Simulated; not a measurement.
# Ca₃GeN: zone-centre modes as displacements

Ca₃GeN (space group Pm3̄m, No. 221), a = 4.755 Å. The arrows show how the atoms move in three of the vibrations at the zone centre; half a period later all arrows turn round. Modes computed with PBEsol by linear response (a plane-wave cutoff of 420 eV and 8 × 8 × 8 k-points), at the computed lattice constants.

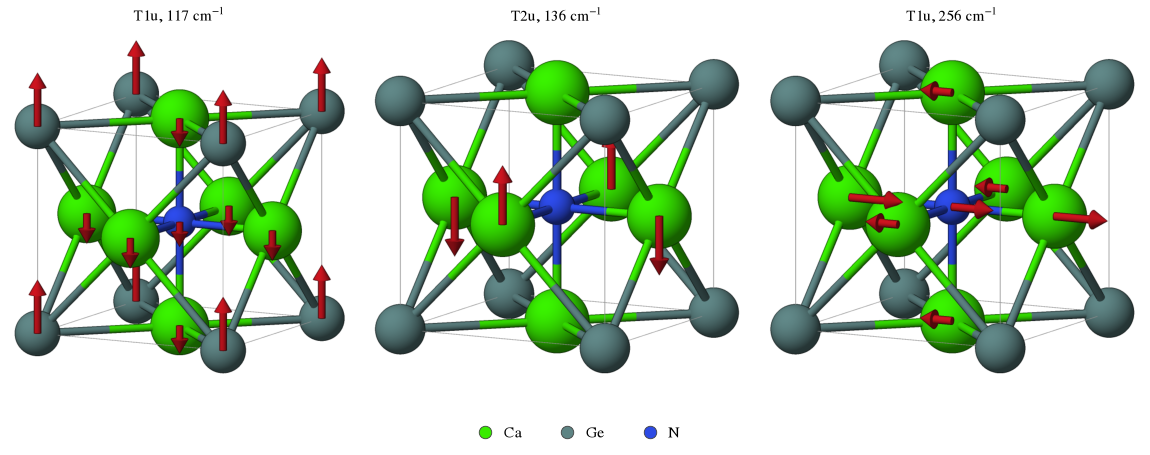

The T1u mode at 117 cm⁻¹ is threefold, so the motion can also point elsewhere; in it Ge has 65 % of the kinetic energy. The T2u mode at 136 cm⁻¹ is threefold, so the motion can also point elsewhere; in it only Ca atoms move. The T1u mode at 256 cm⁻¹ is threefold, so the motion can also point elsewhere; in it Ca has 89 % of the kinetic energy.

Measured cost: 50 s on 4 threads of AMD EPYC 7R43 (Zen 3), shared host (DFPT phonons, PBEsol, Ca3GeN, 5 atoms, k-mesh 8×8×8, cutoff 420 eV).
